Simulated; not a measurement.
## From PBEsol to G0W0: V2O5 (layers cut from the bulk crystal)

Aim: the quasiparticle gap of V2O5 (layers cut from the bulk crystal), starting from PBEsol.

Program: an electronic-structure code. Level of theory: PBEsol, then G0W0 on it, plane waves, PAW. Results are calculated unless marked as measured.

### 1. Starting point

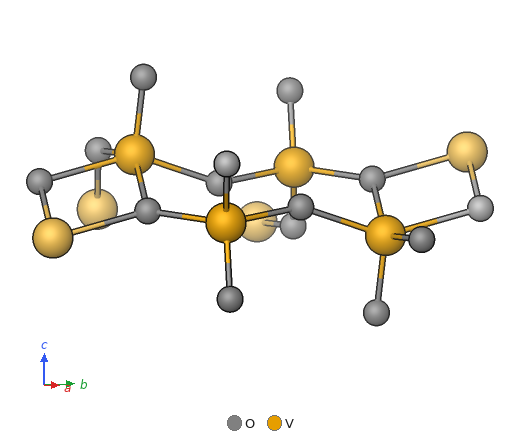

The starting structure, seen from the side, with the c axis up (oxygen grey, vanadium orange). Some periodic images of atoms are drawn too.

The cell holds 14 atoms: 10 O and 4 V. Cell: a = 6.290 Å, b = 6.597 Å, c = 36.400 Å, α = 90.0°, β = 90.0°, γ = 75.9°. It derives from V2O5. Vacuum lies along c.

As a file:

```cif
data_structure
_symmetry_space_group_name_H-M 'P 1'
_symmetry_Int_Tables_number 1
_cell_length_a 6.2899
_cell_length_b 6.5972
_cell_length_c 36.4000
_cell_angle_alpha 90.000
_cell_angle_beta 90.000
_cell_angle_gamma 75.914
_cell_volume 1465.03
loop_
_atom_site_label
_atom_site_type_symbol
_atom_site_fract_x
_atom_site_fract_y
_atom_site_fract_z
_atom_site_occupancy
O1 O 0.64058 0.88184 0.43689 1
O2 O 0.98445 0.30900 0.44749 1
O3 O 0.00720 0.87629 0.47897 1
V4 V 0.71239 0.88142 0.47904 1
V5 V 0.87507 0.33875 0.48774 1
O6 O 0.66200 0.18602 0.49279 1
O7 O 0.75851 0.60901 0.49500 1
O8 O 0.33787 0.52602 0.50500 1
O9 O 0.43437 0.94900 0.50721 1
V10 V 0.22130 0.79627 0.51226 1
V11 V 0.38399 0.25360 0.52096 1
O12 O 0.08918 0.25873 0.52103 1
O13 O 0.11193 0.82602 0.55251 1
O14 O 0.45580 0.25319 0.56311 1
```

The start is a generated structure, not a measured one. The Coulomb interaction is cut off across the vacuum.

The logs state that the PAW files were generated under PBE.

### 2. Relaxation

The structure is relaxed first.

This step: DFT, PBEsol-D3(BJ), plane waves, PAW; PAW set soft_1.

File input.yaml:

```yaml
crystal:
  lattice:
    - [6.2899, 0.0, 0.0]
    - [1.605672, 6.39885, 0.0]
    - [0.0, 0.0, 36.4]
  atoms:
    - { symbol: O, position: [0.64057515, 0.88183521, 0.4368857387] }
    - { symbol: O, position: [0.98444859, 0.30900346, 0.4474940094] }
    - { symbol: O, position: [0.00720095, 0.87629361, 0.4789704602] }
    - { symbol: V, position: [0.71238892, 0.88142322, 0.4790411513] }
    - { symbol: V, position: [0.87507333, 0.33874839, 0.4877449922] }
    - { symbol: O, position: [0.66200149, 0.18602404, 0.4927864501] }
    - { symbol: O, position: [0.75850723, 0.60900515, 0.4950022037] }
    - { symbol: O, position: [0.33786889, 0.52601704, 0.5049977963] }
    - { symbol: O, position: [0.43437462, 0.94899815, 0.5072135499] }
    - { symbol: V, position: [0.22130279, 0.79627381, 0.5122550078] }
    - { symbol: V, position: [0.3839872, 0.25359897, 0.5209588487] }
    - { symbol: O, position: [0.08917516, 0.25872858, 0.5210295398] }
    - { symbol: O, position: [0.11192752, 0.82601873, 0.5525059906] }
    - { symbol: O, position: [0.45580096, 0.25318698, 0.5631142613] }
  periodic: [true, true, false]
kpoints:
  mp_grid: { grid: [4, 4, 1] }
hamiltonian:
  xc: pbesol
  dispersion: d3bj
  pseudopotentials: { kind: paw, paw: { folder: soft_1 }, xc_functional: pbe }
scf:
  occupations: { method: fermi_dirac, width: 0.02 }
relax:
  f_tol: 0.01
  max_steps: 100
  cell: {}
output:
  write_density: true
  write_potential: true
  elf: true
  volumetric_format: npy
```

Command:

```console
$ dft run input.yaml --threads 2 --pin off --max-ram 73728MiB --backend cuda --events-out ev --progress --plain --runs-dir out --devices 1 --max-vram 13GiB
```

Numbers of over 12 decimals in the logs are rounded to 6 here.

What it wrote:

```text
GPUs: using 1 of 1 available (devices: 1).
Engine: dft, x86_64-unknown-linux-gnu
Pseudopotentials: kind: paw
Pseudopotential: O, paw, valence charge 6, recommended cutoff 420 eV (normal), soft_1/O.paw
Pseudopotential: V, paw, valence charge 13, recommended cutoff 420 eV (normal), soft_1/V.paw
Functional definition: PBEsol
  exchange = pbesol_x
  correlation = pbesol_c
device memory: the entry about to start is reckoned to put 5.2 GiB on a device that reports 75.7 GiB free (of which the cap on the GPU budget leaves the run 13.0 GiB)
GPU FFT provider: cuFFT
GPU libraries: cuBLAS 13.8.2, cuFFT 12.4.0, cuSOLVER 12.3.4
Crystal: 14 atoms, lattice volume = 1465.032 Å³
Basis set: ecut = 420 eV, 28575 PW (Γ), exchange–correlation on 90×90×500 points (8 copies of the dense FFT grid, shifted against one another)
Bands: 70, of which v1, the nominal top of the filled ones, is band 56 counted from 1 (55 counted from 0)
Symmetry: 2 space group operations
Space group: P-1 (ITA 2), of the structure as read, at distance tolerance 1.1e-4 Å
k-points: 10 of 16
Non-local potential: O, projectors of the file, l = 0: 2, l = 1: 2, l = 2: 1
Non-local potential: V, projectors of the file, l = 0: 3, l = 1: 2, l = 2: 3, l = 3: 1
PAW form: soft (Blöchl's): semilocal exchange-correlation on the pseudo side does not see the compensation charge
PAW frozen core: O, regenerated for the run's functional, and the local potential with it (the file was generated under x = pbe(κ = 0.804, μ = 0.219515), c = pbe(β = 0.066725))
PAW frozen core: V, regenerated for the run's functional, and the local potential with it (the file was generated under x = pbe(κ = 0.804, μ = 0.219515), c = pbe(β = 0.066725))
PAW one-centre angular grid: O, 110 points (default); XC on 64 Gauss nodes
PAW one-centre angular grid: V, 590 points (default); XC on 64 Gauss nodes
Initial density: superposition of atomic densities (neutral atoms: chi_scale 0, normalization atom)
Initial wavefunctions: pseudopotential atomic-orbital guess
GPU buffer pool allocated for 506250 grid points (all kernels)
GPU transforms: local potential and band sums: pruned to the plane-wave sphere, on 45×45×243
Functional: x = pbesol(κ = 0.804, μ = 0.123457), c = pbesol(β = 0.046)
SCF iter   1: F=—  HF=-17175.384174 eV  |F-HF|=—  |Δ(HF+E_count)|=         —  Δρ=8.14e-2  dr2=1.05e2  ethr=3.10e-3  ⟨swp⟩=9.5  Hψ=3398  notcnv=0  defer=9
preconditioner: auto → Resta (q_TF=auto, 1.777 Å⁻¹)  ε∞=1.5  [insulator: Δε(μ)=5.554 eV  Ē_g=11.954 eV  σ=0.020 eV  W_gap=1.00  n_scr=136 (ndim 8)  ℏωp=8.7 eV  f_vac=0.826  D(μ)=0.00/eV (n_scr^D=0)  ε∞_Penn≈1.5  vacuum switching on, ρ_ref=1.0e-2 e/Å³]
SCF iter   2: F=—  HF=-17247.559744 eV  |F-HF|=—  |Δ(HF+E_count)|=    7.22e1  Δρ=2.55e-1  dr2=1.21e3  ethr=3.10e-3  ⟨swp⟩=5.9  Hψ=2415  notcnv=0  defer=66  recentre
preconditioner: auto → LDOS  [metal: Δε(μ)=0.010 eV  Ē_g=8.721 eV  σ=0.020 eV  W_gap=0.12  n_scr=136 (ndim 8)  ℏωp=8.7 eV  f_vac=0.834  D(μ)=7.43/eV (n_scr^D=10)  β→1.0]
SCF iter   3: F=—  HF=-17163.585179 eV  |F-HF|=—  |Δ(HF+E_count)|=    8.40e1  Δρ=5.18e-2  dr2=4.51e1  ethr=3.10e-3  ⟨swp⟩=6.1  Hψ=2189  notcnv=0  defer=46
SCF iter   4: F=—  HF=-17157.013884 eV  |F-HF|=—  |Δ(HF+E_count)|=    6.57e0  Δρ=1.54e-2  dr2=4.61e0  ethr=3.10e-3  ⟨swp⟩=3.4  Hψ=1744  notcnv=0  defer=76
SCF iter   5: F=—  HF=-17156.650712 eV  |F-HF|=—  |Δ(HF+E_count)|=   3.63e-1  Δρ=1.01e-2  dr2=1.36e0  ethr=3.10e-3  ⟨swp⟩=3.2  Hψ=1233  notcnv=0  defer=81
SCF iter   6: F=—  HF=-17156.580146 eV  |F-HF|=—  |Δ(HF+E_count)|=   7.06e-2  Δρ=8.27e-3  dr2=1.39e0  ethr=1.22e-3  ⟨swp⟩=4.8  Hψ=1782  notcnv=0  defer=79
SCF iter   7: F=—  HF=-17156.448121 eV  |F-HF|=—  |Δ(HF+E_count)|=   1.32e-1  Δρ=3.36e-3  dr2=1.73e-1  ethr=1.22e-3  ⟨swp⟩=3.9  Hψ=1127  notcnv=0  defer=72
SCF iter   8: F=—  HF=-17156.429945 eV  |F-HF|=—  |Δ(HF+E_count)|=   1.82e-2  Δρ=1.72e-3  dr2=4.64e-2  ethr=1.55e-4  ⟨swp⟩=3.3  Hψ=1150  notcnv=0  defer=72
SCF iter   9: F=—  HF=-17156.424697 eV  |F-HF|=—  |Δ(HF+E_count)|=   5.25e-3  Δρ=5.49e-4  dr2=3.55e-3  ethr=4.14e-5  ⟨swp⟩=3.0  Hψ=1120  notcnv=0  defer=72
SCF iter  10: F=—  HF=-17156.424698 eV  |F-HF|=—  |Δ(HF+E_count)|=   1.18e-6  Δρ=1.94e-4  dr2=4.12e-4  ethr=3.17e-6  ⟨swp⟩=3.5  Hψ=1275  notcnv=0  defer=72
SCF iter  11: F=—  HF=-17156.424453 eV  |F-HF|=—  |Δ(HF+E_count)|=   2.45e-4  Δρ=1.03e-4  dr2=1.64e-4  ethr=3.68e-7  ⟨swp⟩=2.7  Hψ=1112  notcnv=0  defer=72
SCF iter  12: F=—  HF=-17156.424468 eV  |F-HF|=—  |Δ(HF+E_count)|=   1.52e-5  Δρ=4.53e-5  dr2=3.67e-5  ethr=1.46e-7  ⟨swp⟩=2.7  Hψ=1036  notcnv=0  defer=72
SCF iter  13: F=—  HF=-17156.425946 eV  |F-HF|=—  |Δ(HF+E_count)|=   1.48e-3  Δρ=1.38e-5  dr2=2.73e-6  ethr=3.28e-8  ⟨swp⟩=2.4  Hψ=1042  notcnv=0  defer=72
SCF iter  14: F=—  HF=-17156.425949 eV  |F-HF|=—  |Δ(HF+E_count)|=   2.31e-6  Δρ=7.79e-6  dr2=5.72e-7  ethr=2.44e-9  ⟨swp⟩=2.7  Hψ=1112  notcnv=0  defer=72
SCF iter  15: F=—  HF=-17156.425950 eV  |F-HF|=—  |Δ(HF+E_count)|=   9.37e-7  Δρ=4.34e-6  dr2=2.36e-7  ethr=5.11e-10  ⟨swp⟩=2.9  Hψ=1144  notcnv=0  defer=72
SCF iter  16: F=-17156.425950 eV  HF=-17156.425950 eV  |F-HF|=1.73e-7  |Δ(HF+E_count)|=   3.92e-7  Δρ=2.26e-6  dr2=6.02e-8  ethr=8.93e-11  ⟨swp⟩=11.3  Hψ=5290  notcnv=0
[...]
relax step  12: F+E_penalty+E_count = -17156.81283523 eV  Δ(F+E_penalty+E_count) = -1.858e-3 eV  max|allowed force component| = 1.651e-2 eV/Å  Δτ_max = 0.0109 Å  P = +0.046 N/m  Ω = 1415.051 Å³  energy of the carried Pulay correction = +1.695e-3 eV  fix = [c, alpha, beta]  reactions: c +0.000 N/m; alpha +0.000, beta +0.000 N/m/rad  (10 SCF iters, dr2 threshold 1.15e-8 eV, accepted)
relax step  13: F+E_penalty+E_count = -17156.81281564 eV  Δ(F+E_penalty+E_count) = +1.959e-5 eV  max|allowed force component| = 4.525e-3 eV/Å  Δτ_max = 0.0051 Å  P = +0.000 N/m  Ω = 1415.251 Å³  energy of the carried Pulay correction = +1.614e-3 eV  fix = [c, alpha, beta]  reactions: c +0.000 N/m; alpha +0.000, beta -0.000 N/m/rad  (8 SCF iters, dr2 threshold 1.70e-8 eV, accepted)
relax step  14: F+E_penalty+E_count = -17156.81107373 eV  Δ(F+E_penalty+E_count) = +1.742e-3 eV  max|allowed force component| = 4.583e-3 eV/Å  Δτ_max = 0.0000 Å  P = -0.005 N/m  Ω = 1415.251 Å³  fix = [c, alpha, beta]  reactions: c +0.000 N/m; alpha -0.000, beta -0.000 N/m/rad  stress off target by 1.04e-2 N/m on what of the cell is left free  SCF on the basis re-selected at this cell (its energy is not comparable with the rows above)  (8 SCF iters)
basis re-selected at this cell: Δ(F+E_penalty+E_count) = +1.742e-3 eV, ΔP = -0.005 N/m vs the last step (what re-selecting the basis moved, of the pressure what is left beyond the Pulay correction that the steps carried, after the strain that the cell walked since its last selection, with what the two solves' SCF thresholds leave and, on support functions, any second-order correction that the steps lacked; it is no m [...]
WARN: The output density's exchange-correlation potential varies sharply where the density is thin. Do not read a vacuum level from v_tot or v_xc, or from such a field of the output density. On a cell that repeats whose density bears no net charge and no dipole along the vacuum's axis use v_es (v_loc + v_h of the components); under efield.dipole_correction with no amplitude use v_es + v_field, which holds any externa [...]
SCF converged after 8 iterations
Free energy (F): -17156.811074 eV
Harris-Foulkes:  -17156.811074 eV  (|F-HF|=2.22e-10)
Internal energy: -17156.811074 eV  (E = F + TS)
E sigma→0 (E₀):  -17156.811074 eV
Fermi energy:    -7.728074 eV
--- Per-component energies (eV) ---
  E_band       = -2839.483745
  E_kinetic    = 2843.546600
  E_local      = -239080.503889  (includes V_loc(G=0)·N_el)
  E_nonlocal   = 848.617463
  E_hartree    = 117645.377495
  E_xc         = -1153.979968
  E_vxc        = -1473.594182  (∫ρ·V_xc dr)
  E_paw        = -5956.639443  (= ΣΔE_a)
  E_vpaw       = -1268.315495  (= ΣTr[D̂ρ^β])
  E_aug_tail   = 0.010989  (compensation charges beyond the density's cutoff)
  E_ewald      = 107696.760442
  E_disp       = -0.952359  (pairwise vdW)
  E_core_change = 0.951596  (= ΣΔE_core)
  E_smearing   = -0.000000  (= −TS)
  E_closure    = 0.000000  (closes the sum)
  Σ components = -17156.811074   (vs F -17156.811074, Δ=0.00e0)
--- Forces (eV/Å), atoms counted from 1 ---
  atom   1  O     -0.00090749    -0.00021702    -0.00334826
  atom   2  O      0.00074805     0.00048390    -0.00054901
  atom   3  O     -0.00365289     0.00176999    -0.00084577
  atom   4  V      0.00029948    -0.00019753     0.00440366
  atom   5  V     -0.00458269     0.00110164    -0.00330921
  atom   6  O     -0.00350809    -0.00030686     0.00051235
  atom   7  O     -0.00117717     0.00171092     0.00100396
  atom   8  O      0.00117717    -0.00171092    -0.00100396
  atom   9  O      0.00350809     0.00030686    -0.00051235
  atom  10  V      0.00458269    -0.00110164     0.00330921
  atom  11  V     -0.00029948     0.00019753    -0.00440366
  atom  12  O      0.00365289    -0.00176999     0.00084577
  atom  13  O     -0.00074805    -0.00048390     0.00054901
  atom  14  O      0.00090749     0.00021702     0.00334826
  max |Σ_I F_I| component: 9.76e-19 eV/Å
--- 2D stress c σ (N/m, compression-positive) ---
       -0.010213      -0.001612       0.000000
       -0.001612       0.000753      -0.000000
        0.000000      -0.000000      -0.000000
  P = ½ c Tr σ = -0.0047 N/m
--- Band table (eV; the first three rows and the last of 10) ---
  k-point 0: bands = [... 52 lower, -9.3190, -9.1916, -9.0246, -8.9750, -6.1953, -6.1645, -5.1832, -5.1549, ... 10 higher]
  k-point 1: bands = [... 52 lower, -9.3959, -9.1717, -8.9631, -8.9432, -6.2378, -6.2193, -5.3062, -5.1043, ... 10 higher]
  k-point 2: bands = [... 52 lower, -9.4183, -9.1565, -9.0118, -8.9319, -6.2895, -6.2627, -5.2204, -5.0931, ... 10 higher]
  k-point 9: bands = [... 52 lower, -9.3304, -9.1443, -9.0878, -8.8783, -6.5679, -6.5629, -5.4484, -5.2595, ... 10 higher]
--- Relaxed structure (12 steps of the walk, 12 accepted, 2 SCFs on fresh bases) ---
  F+E_penalty+E_count = -17156.81107373 eV   max|allowed force component| = 4.583e-3 eV/Å   (the final SCF, on the basis selected at the relaxed cell)
  cell:  # Å, volume = 1415.2505 Å³
    - [6.232127, 0.013852, 0]
    - [1.605016, 6.242289, 0]
    - [0, 0, 36.4]
  atoms:
    - { symbol: O, position: [0.654856, 0.885336, 0.437816] }
    - { symbol: O, position: [0.965249, 0.307020, 0.447690] }
    - { symbol: O, position: [0.00881111, 0.878749, 0.480287] }
    - { symbol: V, position: [0.719115, 0.883008, 0.479344] }
    - { symbol: V, position: [0.868604, 0.337692, 0.487840] }
    - { symbol: O, position: [0.659621, 0.186879, 0.493874] }
    - { symbol: O, position: [0.758387, 0.610083, 0.495463] }
    - { symbol: O, position: [0.337989, 0.524939, 0.504537] }
    - { symbol: O, position: [0.436755, 0.948143, 0.506126] }
    - { symbol: V, position: [0.227772, 0.797331, 0.512160] }
    - { symbol: V, position: [0.377261, 0.252014, 0.520656] }
    - { symbol: O, position: [0.087565, 0.256274, 0.519713] }
    - { symbol: O, position: [0.131127, 0.828003, 0.552310] }
    - { symbol: O, position: [0.441520, 0.249686, 0.562184] }
```

Run time: 44 s. Hardware: 1 × NVIDIA H100 80GB HBM3 (shared by 6 runs) with 2 threads of AMD EPYC 7R13 (Zen 3), shared host; peak memory 1.3 GiB; 46 s of CPU time.

The steps of the relaxation:

```tsv
step	energy less that of the first step (eV)	largest force component (eV/Å)	volume (Å³)
1	0.0000	1.8309	1465.03
2	-0.3266	0.7771	1433.59
3	-0.3986	0.0999	1410.07
4	-0.3997	0.0597	1411.39
5	-0.4008	0.0333	1412.29
6	-0.3990	0.0899	1417.86
7	-0.3997	0.0275	1418.43
8	-0.3995	0.0181	1418.98
9	-0.3998	0.0134	1418.58
10	-0.3996	0.0051	1419.19
11*	-0.3850	0.0051	1419.19
12	-0.3869	0.0165	1415.05
13	-0.3869	0.0045	1415.25
14*	-0.3851	0.0046	1415.25
```

Relaxation steps marked * repeat the geometry before them on a plane-wave basis chosen anew for their cell, so energy and pressure can jump there.

Forces are held to the 2 operations that the run works with; a distortion that breaks them can't arise in this run.

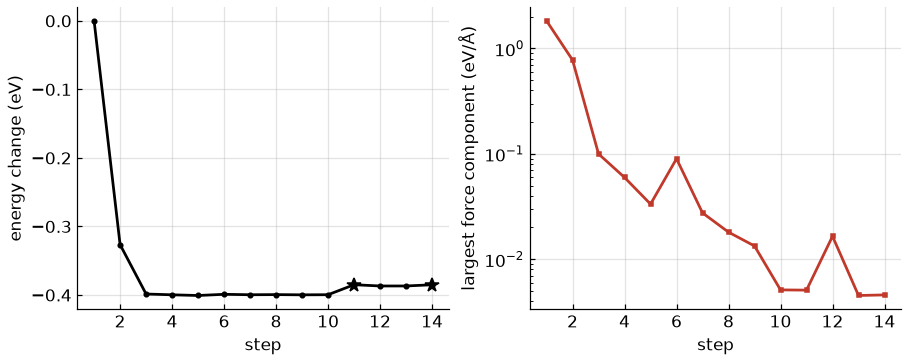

Energy and largest force along the relaxation. Stars mark steps on a basis chosen anew.

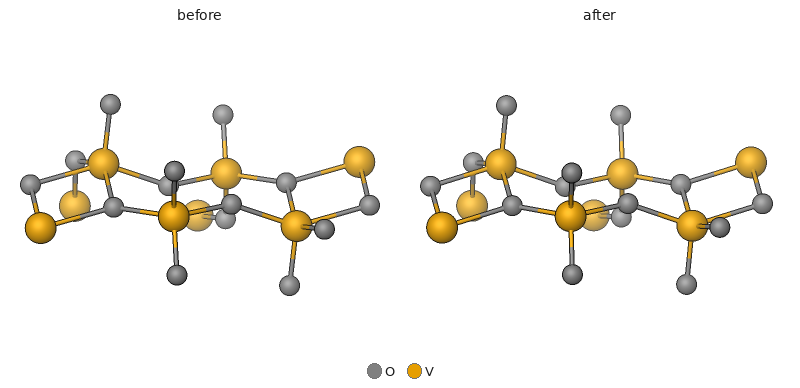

The structure before and after the relaxation, drawn at the same scale.

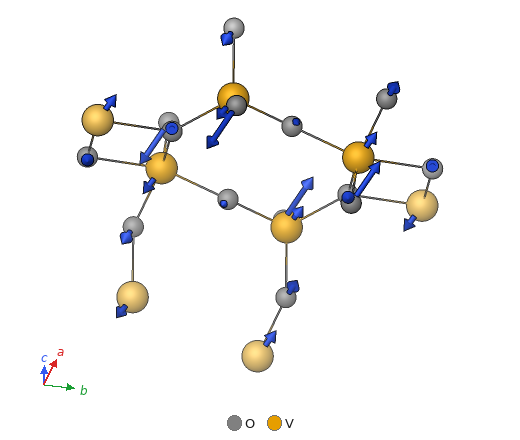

Displacements in the relaxation, exaggerated, measured against the changing cell; the longest in the cell stands for 0.12 Å. Some periodic images of atoms are drawn too.

```tsv
cell as run	before	after	change
a (Å)	6.290	6.232	-0.9 %
b (Å)	6.597	6.445	-2.3 %
γ (°)	75.91	75.45	-0.6 %
```

The atoms that moved most (Å, along periodic axes as changes of fractional coordinates times the final cell, across vacuum about the mean position):

```tsv
atom	dx	dy	dz	length
O13	0.123	0.013	-0.007	0.124
O2	-0.123	-0.013	0.007	0.124
O1	0.095	0.022	0.034	0.103
O14	-0.095	-0.022	-0.034	0.103
O3	0.014	0.015	0.048	0.052
O12	-0.014	-0.015	-0.048	0.052
V11	-0.044	-0.010	-0.011	0.047
V4	0.044	0.010	0.011	0.047
```

The program's warnings for this run: band table not solved further; xc potential rough in thin density.

(Continued in part 2 of 3.)

[Paths, hosts, dates, memory and timing lines, banners, echoed tables and standing remarks are left out of the program output.]

[Logs are printed without paths, hosts, clocks, repeated set-up lines and the standing remarks that a program may print on its own settings, such as how far it seeks lower states.]

[Runs of the session that timed out or met a known fault of the program may be left out.]

[Cells called generated may have been cut or substituted from an entry of the Crystallography Open Database or the Materials Project.]

[Hosts, paths, dates, database ids (printed as entryN), source tags and the programs' standing remarks are cut or masked in the printed files.]
